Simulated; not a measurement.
## Single-point calculation of Sn$_{3}$Bi

System: Sn$_{3}$Bi (Fm-3m, 4 atoms in the cell).
Method: DFT r2SCAN, scalar-relativistic, plane waves, PAW, no spin polarisation.

The structure derives from a Materials Project entry.

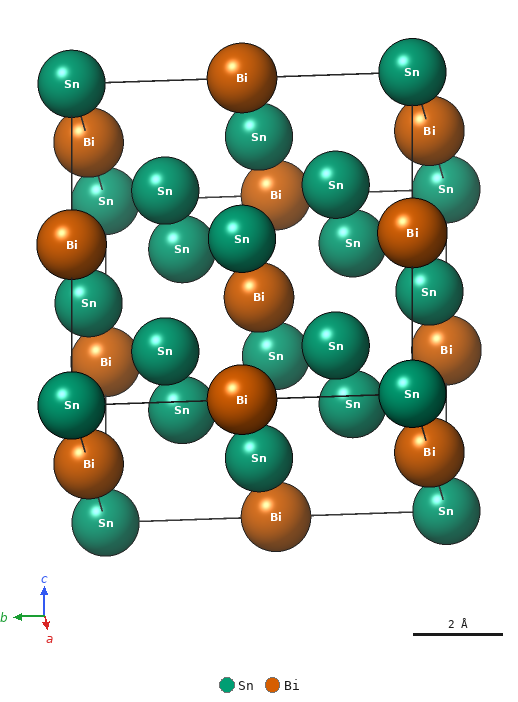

*The input geometry (spheres-only view of the cell 4 times as large as that of the calculation, set on its symmetry axes, seen at an oblique angle). An atom can appear more than once, as a periodic image.*

### Input
```yaml
crystal:
  lattice:
    - [0.0, 3.849017, 3.849017]
    - [3.849017, 0.0, 3.849017]
    - [3.849017, 3.849017, 0.0]
  atoms:
    - { symbol: Sn, position: [0.0, 0.0, 0.0] }
    - { symbol: Sn, position: [0.25, 0.25, 0.25] }
    - { symbol: Sn, position: [0.75, 0.75, 0.75] }
    - { symbol: Bi, position: [0.5, 0.5, 0.5] }
basis:
  ecutwfc: 500
kpoints:
  mp_grid: { grid: [4, 4, 4] }
hamiltonian:
  xc: r2scan
scf:
  occupations: { method: gaussian, width: 0.1 }
output:
  forces: true
  stress: true
  eigenvalues: true
```

Run as:
```bash
dft run input.yaml --threads 2 --pin off --max-ram 5120MiB --backend cpu --events-out ev --progress --plain --runs-dir out
```

### The program's output
```
Engine: dft, x86_64-unknown-linux-gnu
Pseudopotentials: kind: paw
Pseudopotential: Sn, paw, valence charge 14, recommended cutoff 500 eV (meta_gga), Sn.paw
Pseudopotential: Bi, paw, valence charge 15, recommended cutoff 500 eV (meta_gga), Bi.paw
Functional definition: r2SCAN
  parameter k0 = 0.174
  parameter k1 = 0.065
  parameter a1 = 4.9479
  exchange = r2scan_x(k0 = k0, k1 = k1, a1 = a1)
  correlation = r2scan_c
Crystal: 4 atoms, lattice volume = 114.046 Å³
Basis set: ecut = 500 eV, 2891 PW (Γ), exchange–correlation on 160×160×160 points (64 copies of the dense FFT grid, shifted against one another)
Bands: 35, of which v1, the nominal top of the filled ones, is band 29 counted from 1 (28 counted from 0)
Symmetry: 48 space group operations
Space group: Fm-3m (ITA 225), of the structure as read, at distance tolerance 4.8e-5 Å
k-points: 8 of 64
Non-local potential: Sn, projectors of the file, l = 0: 2, l = 1: 2, l = 2: 2, l = 3: 2
Non-local potential: Bi, projectors of the file, l = 0: 2, l = 1: 2, l = 2: 2, l = 3: 2
PAW form: soft (Blöchl's): semilocal exchange-correlation on the pseudo side does not see the compensation charge
PAW frozen core: Sn, regenerated for the run's functional (the file was generated under x = pbe(κ = 0.804, μ = 0.2195149727645171), c = pbe(β = 0.06672455060314922))
PAW frozen core: Bi, regenerated for the run's functional (the file was generated under x = pbe(κ = 0.804, μ = 0.2195149727645171), c = pbe(β = 0.06672455060314922))
PAW one-centre angular grid: Sn, 590 points (default); XC on 249 of its mesh's 2787 points in the sphere
PAW one-centre angular grid: Bi, 590 points (default); XC on 160 Gauss nodes
Initial density: superposition of atomic densities (neutral atoms: chi_scale 0, normalization atom), corrected by the library's trained network
Initial wavefunctions: pseudopotential atomic-orbital guess
Functional: x = r2scan, c = r2scan; τ floored in thin density (d = 2e-4 eV/Å³)
SCF iter   1: F=—  HF=-30525.830075 eV  |F-HF|=—  |Δ(HF+E_count)|=         —  Δρ=5.53e-3  dr2=1.52e-2  dr2_τ=8.69e-4  ethr=1.77e-3  ⟨swp⟩=10.0  Hψ=1324  notcnv=0
preconditioner: auto → Resta (q_TF=auto, 2.430 Å⁻¹)  ε∞=2.7  [insulator: Δε(μ)=0.394 eV  Ē_g=20.199 eV  σ=0.100 eV  W_gap=0.64  n_scr=26 (ndim 8)  ℏωp=26.3 eV  f_vac=0.000  D(μ)=3.61/eV (n_scr^D=26)  ε∞_Penn≈2.7]
SCF iter   2: F=—  HF=-30525.862955 eV  |F-HF|=—  |Δ(HF+E_count)|=   3.29e-2  Δρ=2.86e-3  dr2=4.02e-3  dr2_τ=1.29e-4  ethr=2.66e-5  ⟨swp⟩=2.0  Hψ=454  notcnv=0  defer=5
SCF iter   3: F=—  HF=-30525.866119 eV  |F-HF|=—  |Δ(HF+E_count)|=   3.16e-3  Δρ=3.95e-4  dr2=1.01e-4  dr2_τ=5.21e-6  ethr=7.05e-6  ⟨swp⟩=2.0  Hψ=346  notcnv=0  defer=5
SCF iter   4: F=—  HF=-30525.866264 eV  |F-HF|=—  |Δ(HF+E_count)|=   1.44e-4  Δρ=7.69e-5  dr2=5.96e-6  dr2_τ=2.13e-7  ethr=1.77e-7  ⟨swp⟩=2.0  Hψ=346  notcnv=0  defer=5
SCF iter   5: F=—  HF=-30525.866322 eV  |F-HF|=—  |Δ(HF+E_count)|=   5.80e-5  Δρ=2.92e-5  dr2=9.12e-7  dr2_τ=9.43e-9  ethr=1.05e-8  ⟨swp⟩=2.1  Hψ=367  notcnv=0  defer=5
SCF iter   6: F=—  HF=-30525.866324 eV  |F-HF|=—  |Δ(HF+E_count)|=   1.88e-6  Δρ=1.24e-5  dr2=2.11e-7  dr2_τ=1.73e-9  ethr=1.60e-9  ⟨swp⟩=2.9  Hψ=525  notcnv=0  defer=5
SCF iter   7: F=-30525.866324 eV  HF=-30525.866324 eV  |F-HF|=1.55e-8  |Δ(HF+E_count)|=   3.44e-7  Δρ=3.46e-6  dr2=1.42e-8  dr2_τ=1.12e-10  ethr=1.75e-10  ⟨swp⟩=9.0  Hψ=1323  notcnv=0
SCF 1 converged in 7 iterations: F = -30525.866324 eV  dr2 = 1.42e-8
  greatest PAW one-centre occupation: 0.991 electrons in one spin orbital (limit 2), on the Sn atom at site 0 (counted from 0), in its partial waves of l = 2
SCF converged after 7 iterations
Free energy (F): -30525.866324 eV
Harris-Foulkes:  -30525.866324 eV  (|F-HF|=1.55e-8)
Internal energy: -30525.848027 eV  (E = F + TS)
E sigma→0 (E₀):  -30525.857175 eV
Entropy (-TS):   -0.018297 eV (-4.574 meV/atom)
Fermi energy:    11.067197 eV
--- Per-component energies (eV) ---
  E_band       = -373.413391
  E_kinetic    = 856.625344
  E_local      = -3904.780940  (includes V_loc(G=0)·N_el)
  E_nonlocal   = 462.140779
  E_hartree    = 2016.375021
  E_xc         = -1264.044614
  E_vxc        = -468.899386  (∫ρ·V_xc dr)
  E_paw        = -23163.340012  (= ΣΔE_a)
  E_vpaw       = -1382.198201  (= ΣTr[D̂ρ^β])
  E_aug_tail   = -0.000283  (compensation charges beyond the density's cutoff)
  E_vtau       = 30.952810  (kinetic-family band-sum trace: ∫τ·v_τ [+ j·A + Jᵃ·Aᵃ] dr)
  E_ewald      = -5531.904827
  E_core_change = 3.081507  (= ΣΔE_core)
  E_smearing   = -0.018297  (= −TS)
  E_closure    = 0.000000  (closes the sum)
  Σ components = -30525.866324   (vs F -30525.866324, Δ=0.00e0)
--- Forces (eV/Å), atoms counted from 1 ---
  atom   1  Sn    -0.00000000     0.00000000    -0.00000000
  atom   2  Sn    -0.00000000     0.00000000    -0.00000000
  atom   3  Sn    -0.00000000     0.00000000    -0.00000000
  atom   4  Bi     0.00000000    -0.00000000    -0.00000000
  max |Σ_I F_I| component: 4.63e-18 eV/Å
--- Stress (GPa, compression-positive) ---
       -1.890730       0.000000       0.000000
       -0.000000      -1.890730       0.000000
        0.000000      -0.000000      -1.890730
  P = ⅓ Tr σ = -1.8907 GPa (-18.907 kbar)
--- Band table (eV; the first three rows and the last of 8) ---
  k-point 0: bands = ["-12.8402", "-12.8402", "-12.8402", "-12.8282", "-12.8282", "-11.5016", "-11.5016", "-11.5016", "-11.4977", "-11.4977", "-11.4541", "-11.4541", "-11.4541", "-11.3965", "-11.3965", "-11.3952", "-11.3952", "-11.3633", "-11.3633", "-11.3633", "-1.8838", "2.9494", "5.4007", "7.5314", "8.7361", "8.7361", "8.7361", "9.3622", "9.3622", "9.3622", "10.0112", "10.0112", "10.0112", "15.0035", "15.0035"]
  k-point 1: bands = ["-12.8405", "-12.8405", "-12.8398", "-12.8270", "-12.8270", "-11.5137", "-11.5137", "-11.5062", "-11.4853", "-11.4853", "-11.4413", "-11.4413", "-11.4306", "-11.4066", "-11.4066", "-11.3996", "-11.3996", "-11.3845", "-11.3611", "-11.3611", "-1.4908", "2.3988", "4.5514", "6.1980", "8.0486", "8.0486", "8.4735", "9.1623", "9.1623", "11.1086", "11.1086", "12.2736", "13.2331", "15.1503", "16.6715"]
  k-point 2: bands = ["-12.8408", "-12.8408", "-12.8392", "-12.8258", "-12.8258", "-11.5229", "-11.5229", "-11.4983", "-11.4645", "-11.4645", "-11.4376", "-11.4314", "-11.4314", "-11.4263", "-11.4263", "-11.4028", "-11.4028", "-11.3879", "-11.3589", "-11.3589", "-0.8721", "1.4660", "4.0085", "5.4497", "7.9136", "7.9136", "8.4833", "8.4833", "11.0749", "11.1543", "13.6482", "13.6482", "14.1059", "14.1059", "15.6931"]
  k-point 7: bands = ["-12.8410", "-12.8401", "-12.8401", "-12.8264", "-12.8250", "-11.5256", "-11.5092", "-11.5092", "-11.4761", "-11.4600", "-11.4429", "-11.4429", "-11.4243", "-11.4206", "-11.4117", "-11.4108", "-11.4108", "-11.3722", "-11.3722", "-11.3477", "-0.5288", "2.7899", "2.7899", "2.8615", "8.2641", "8.3946", "8.7216", "8.7216", "13.0224", "13.0224", "13.6176", "13.6714", "14.8513", "14.9640", "15.1574"]
```

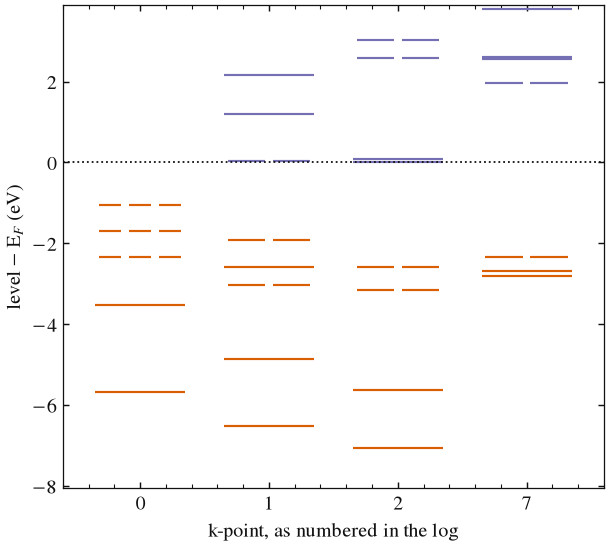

*Kohn–Sham levels near the Fermi level (dotted) at the few k-points that the log prints; levels within 0.02 eV of each other stand side by side.*

The system is metallic on the full mesh.

### Results in brief

```tsv
quantity	value
outcome	converged
space group (tolerance 0.01 Å)	Fm-3m (225)
electrons treated	57
free energy	−30525.8663 eV
Fermi energy	11.067 eV
gap on the k-point mesh	none (metallic)
pressure	−1.89 GPa
largest force (length of the vector)	under 0.001 eV/Å
hardware	2 threads of Intel Xeon @ 2.50GHz (Skylake/Cascade Lake), 189 GiB of memory available, shared host
wall time	7 s (CPU time 13 s)
peak memory	0.68 GiB
```

Spin–orbit coupling is left out, which matters for Bi.
